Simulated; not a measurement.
# Charge states of V_O(2) in B₂O₃

An O vacancy (V_O(2)) in B₂O₃ (Cmc2₁), in a supercell of 80 atoms, by PBEsol. The number in brackets tells inequivalent sites apart, in the order of the run's input. Zero on the horizontal axis is the valence edge.

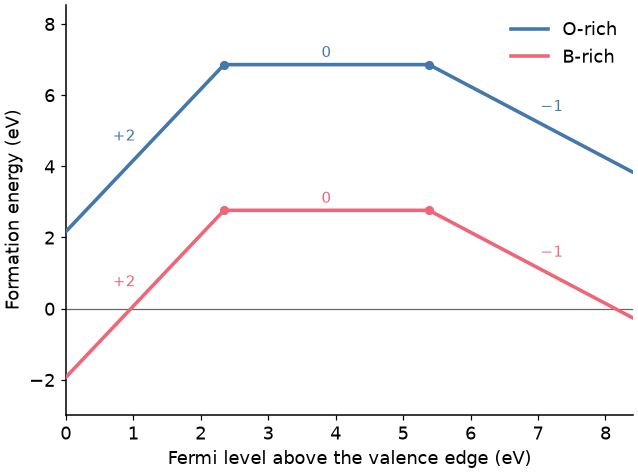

As the Fermi level rises through the gap, the lowest state goes +2 → 0 → −1. The transition levels are ε(+2/0) = 2.35 eV and ε(0/−1) = 5.38 eV above the valence edge. +1 is never the lowest state: the defect goes from +2 straight to 0, which is called negative-U behaviour. Going from O-rich to B-rich conditions lowers all formation energies by 4.09 eV and leaves the transition levels where they are. Under B-rich conditions the energy falls below zero for some positions of the Fermi level, where the crystal would take up the defect by itself. Compounds other than the host aren't considered in these limits. Charge states from +2 to −1 were run. The corrections for finite cell size reach 0.92 eV. The gap of 8.41 eV is that of PBEsol, which is as a rule too small; with a hybrid functional levels can move by an eV or more too.

Values given without a source come from calculations.

Wall times in the study that this comes from, which may hold more runs than are used here, all on 2 threads of Arm Neoverse V2, shared host:

| run | level | formula | atoms | charge | k-mesh | cutoff | wall time |
| --- | --- | --- | --- | --- | --- | --- | --- |
| cell relaxation | PBEsol | B2O3 | 10 | 0 | 7×7×7 | 420 eV | 34 s |
| DFPT phonons | PBEsol | B2O3 | 10 | 0 | 6×6×6 | 420 eV | 3.1 min |
| relaxation of atoms | PBEsol, spin-polarised | B32O47 | 79 | -1 | 1×1×1 | 420 eV | 4.8 min |
| relaxation of atoms | PBEsol | B32O47 | 79 | 0 | 1×1×1 | 420 eV | 97 s |
| relaxation of atoms | PBEsol, spin-polarised | B32O47 | 79 | +1 | 1×1×1 | 420 eV | 2.8 min |
| relaxation of atoms | PBEsol | B32O47 | 79 | +2 | 1×1×1 | 420 eV | 86 s |
| relaxation of atoms | PBEsol | B2O3 | 10 | 0 | 2×2×2 | 420 eV | 2.1 s |
| SCF and fields at the nuclei, from a saved state | PBEsol, spin-polarised | B32O47 | 79 | -1 | 1×1×1 | 420 eV | 36 s |
| SCF, from a saved state | PBEsol | B32O47 | 79 | 0 | 1×1×1 | 420 eV | 13 s |
| SCF and fields at the nuclei, from a saved state | PBEsol, spin-polarised | B32O47 | 79 | +1 | 1×1×1 | 420 eV | 34 s |
| SCF, from a saved state | PBEsol | B32O47 | 79 | +2 | 1×1×1 | 420 eV | 13 s |
| SCF and bands | PBEsol | B2O3 | 10 | 0 | 2×2×2 | 420 eV | 27 s |
| place-levels (post-processing) | PBEsol | B32O47 | 79 | 0 | – | – | 0.23 s |

Each time is that of one step. Some steps read the files of earlier runs, which need not all be listed here.
